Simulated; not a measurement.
Consider MnH2O2, space group Cm.

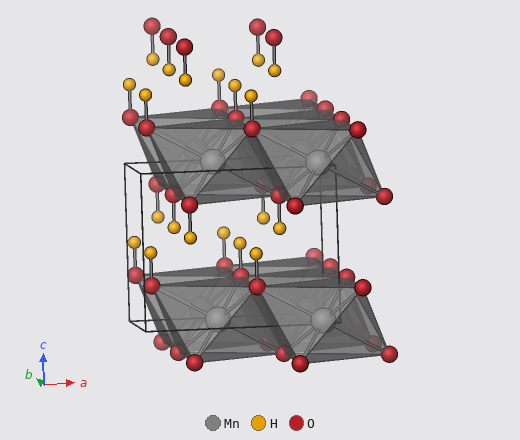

The structure (manganese grey, hydrogen orange, oxygen red). 1×2×2 conventional cells are drawn. Some periodic images of atoms are drawn too.

Symmetry: Cm, No. 8, monoclinic system. The conventional cell has a = 5.741 Å, b = 3.317 Å, c = 4.626 Å, α = 90.00°, β = 90.11°, γ = 90.00°. Nearest to Mn lie 6 O at 2.19 to 2.20 Å. Nearest to H lie 1 O at 0.97 Å. O has 1 H at 0.97 Å and 3 Mn at 2.19 to 2.20 Å nearest. Nearest to O lie 1 H at 0.97 Å and 3 Mn at 2.19 to 2.20 Å. Farther neighbours and most contacts between anions are not listed.

```yaml
crystal:
  lattice:
    - [2.87056, -1.65859, 0.00000]
    - [2.87056, 1.65859, 0.00000]
    - [-0.00867, 0.00000, 4.62649]
  atoms:
    - { symbol: Mn, position: [0.91290, 0.91290, 0.02226] }
    - { symbol: H, position: [0.57869, 0.57869, 0.46290] }
    - { symbol: H, position: [0.24434, 0.24434, 0.58113] }
    - { symbol: O, position: [0.57926, 0.57926, 0.25387] }
    - { symbol: O, position: [0.24541, 0.24541, 0.79023] }
```

Method: r²SCAN with U = 2 eV on Mn d; plane-wave spin-polarised DFT, collinear, default PAW files, self-consistent single point. Run with cutoff 500 eV, 10×10×6 k-mesh, Fermi-Dirac occupations, smearing width 0.05 eV, r2SCAN, search for lower states off, initial order ferro +, supercell matrix ([1, 0, 0], [0, 1, 0], [0, 0, 1]), start orbitals matrices of the lowest run, PAW set soft 2, starting moments 4.5 0 0 0 0 μB. The run is spin-polarised. Functional: r²SCAN with U = 2 eV on Mn d. The cell is a computed entry of a database, at its computed volume; whether it is the phase that this substance takes at low temperature was not checked, so the results belong to this structure alone. The program's own search for lower states was off in the run that this rests on.

Give the site moment at this level of theory.

The site moments add up to 4.38 μB, near the cell's 5.00 μB; the rest lies between the atoms. Of the site moment by atom, the largest in size is 4.30 μB, on Mn1.

Site moment by atom:

```
atom  site moment (μB)
 Mn1              4.30
  H2              0.00
  H3              0.00
  O4              0.04
  O5              0.04
```

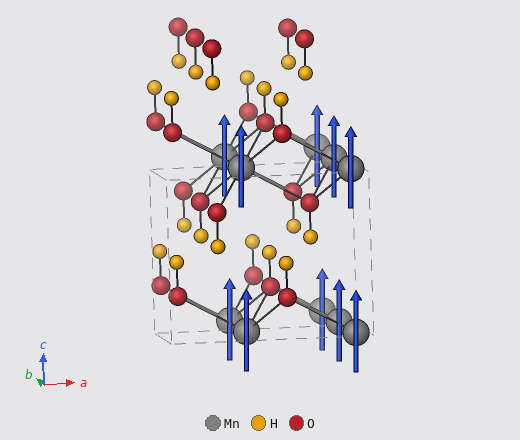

Site moment as arrows, the longest 4.30 μB. Up and down stand for the sign. Arrows give size and sign along the axis of quantisation, drawn up and down the page. 1×2×2 conventional cells are drawn.

Run time: 53 s on 4 threads of Arm Neoverse V1, shared host (SCF, r2SCAN+U, spin-polarised, MnH2O2, 5 atoms, k-mesh 10×10×6, cutoff 500 eV).

[Logs and program files are shortened in this print: banners, set-up blocks, solver, clock and traceback lines can be left out without a mark of their own.]

[Logs are printed without paths, hosts, clocks, repeated set-up lines and the standing remarks that a program may print on its own settings, such as how far it seeks lower states.]

[Hosts, paths, dates, database ids (printed as entryN), source tags and the programs' standing remarks are cut or masked in the printed files.]

[Where a cell is said to come from a database of computed structures, the database is the Materials Project.]
